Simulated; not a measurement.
# Eu: which moments are parallel?

Eu, orthorhombic, space group Cmcm (No. 63). Collinear spins, PBEsol+U. Red arrows stand for moments up, blue ones for moments down; the arrows' direction in space is only a way to draw them. Thin lines mark a cell that repeats in the calculation.

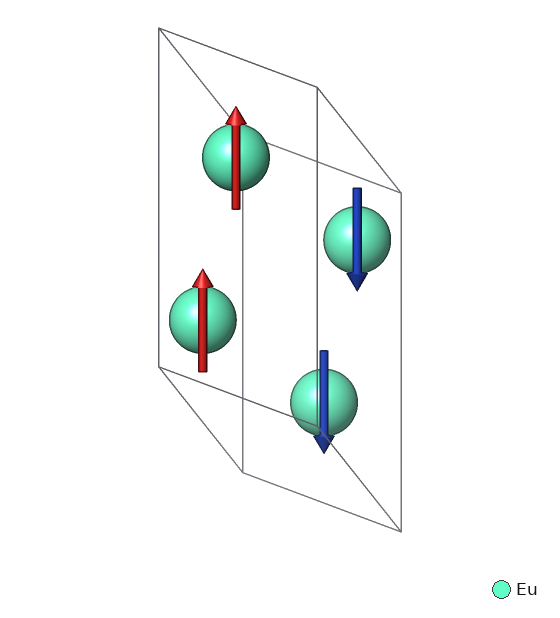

The Eu atoms carry 7.10 μB each, as the program attributes them to the atoms. Counted once each, as many moments point up as down, so the order is antiferromagnetic. Seen from any one Eu atom, of the 2 Eu at 3.90 Å, 1 is parallel and 1 antiparallel; of the 4 Eu at 3.94 Å, 2 are parallel and 2 antiparallel; of the 6 Eu at 3.99 Å, 2 are parallel and 4 antiparallel. Whether this order is the lowest in energy takes runs of other orders to tell.

The underlying crystal structure is not the ambient form of Eu, or its cell was measured under non-ambient conditions.

Run time: 3.5 min on 2 threads of Arm Neoverse V2, shared host (SCF, PBEsol+U, spin-polarised, Eu, 4 atoms, k-mesh 10×10×10, cutoff 420 eV).
